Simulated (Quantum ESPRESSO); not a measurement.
# The crystal structure of Ga₂CdSe₄

Ga₂CdSe₄ (space group I4̄, No. 82), a = 5.631 Å and c = 10.680 Å. Cell and atoms were relaxed with LDA in Quantum ESPRESSO.

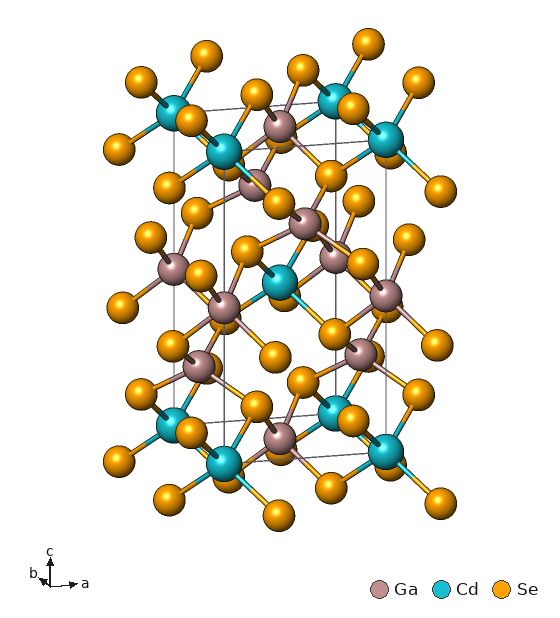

The frame is the conventional cell. Atoms beyond the cell are drawn where they complete the neighbours of those inside.

**By how many Se atoms is Ga surrounded, and in which shape?** Four Se, at the corners of a distorted tetrahedron, 2.40–2.41 Å away.

**How many Se atoms surround each Cd, and how are they arranged?** Four Se, at the corners of a regular tetrahedron, 2.60 Å away.

**And seen from Se: to which atoms is it bound?** To one Cd and two Ga.

The run (Quantum ESPRESSO's pw.x, cell relaxation, LDA, CdGa2Se4, 7 atoms, k-mesh 6×6×6, cutoff 612.3 eV) took 24 min on 4 MPI ranks of Arm Neoverse V1, shared host.

[This study's Quantum ESPRESSO runs used version 7.5.]
